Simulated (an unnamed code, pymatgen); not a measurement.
# Which functional gets the lattice constants of ZnCu₂SnSe₄ right?

ZnCu₂SnSe₄ (space group I4̄2m, No. 121); a = 5.688 Å and c = 11.338 Å, as measured (Journal of Alloys Compd. 340, 141 (2002)). The cell and the atoms were relaxed at zero pressure with six functionals in the unnamed code.

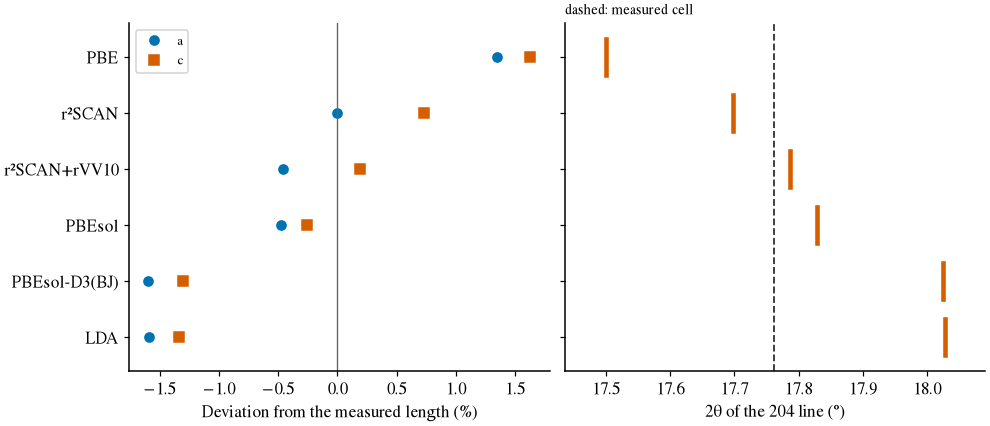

r²SCAN+rVV10 and r²SCAN come closest to the measured volume (−0.7 % and +0.7 %); LDA gives the smallest cell (−4.4 %) and PBE the largest (+4.4 %). LDA, PBEsol and PBE follow in their usual order: LDA binds most strongly, PBE least. The dispersion correction in PBEsol-D3(BJ) makes the cell's volume 3.3 % smaller than with PBEsol alone. In a powder pattern that matters: with X-rays of 0.6199 Å the (204) line stands at 17.76° for the measured cell and between 17.50° and 18.03° for the computed ones. The computed cells leave out thermal expansion and zero-point motion, which usually make a real cell slightly larger; the temperature of the measurement isn't recorded.

| functional | a (Å) | c (Å) | volume (%) |
| --- | --- | --- | --- |
| measured | 5.688 | 11.338 |  |
| LDA | 5.598 | 11.187 | −4.4 |
| PBEsol-D3(BJ) | 5.597 | 11.190 | −4.4 |
| PBEsol | 5.661 | 11.309 | −1.2 |
| r²SCAN+rVV10 | 5.662 | 11.359 | −0.7 |
| r²SCAN | 5.688 | 11.421 | +0.7 |
| PBE | 5.765 | 11.523 | +4.4 |

Measured cost of the runs behind these results (ZnCu2SnSe4), all on 8 threads of Intel Xeon 6975P-C (Granite Rapids), shared host:

| program | run | level | atoms | k-mesh | cutoff | wall time |
| --- | --- | --- | --- | --- | --- | --- |
| pymatgen | X-ray powder pattern | – | – | – | – | 1.1 s |
| unnamed code | cell relaxation | PBEsol, spin-polarised | 8 | 7×7×7 | 420 eV | 54 s |
| unnamed code | cell relaxation | PBE, spin-polarised | 8 | 7×7×7 | 420 eV | 48 s |
| unnamed code | cell relaxation | LDA, spin-polarised | 8 | 7×7×7 | 420 eV | 44 s |
| unnamed code | cell relaxation | r2SCAN, spin-polarised | 8 | 7×7×7 | 500 eV | 79 s |
| unnamed code | cell relaxation | r2SCAN+rVV10, spin-polarised | 8 | 7×7×7 | 500 eV | 1.8 min |
| unnamed code | cell relaxation | PBEsol-D3(BJ), spin-polarised | 8 | 7×7×7 | 420 eV | 44 s |
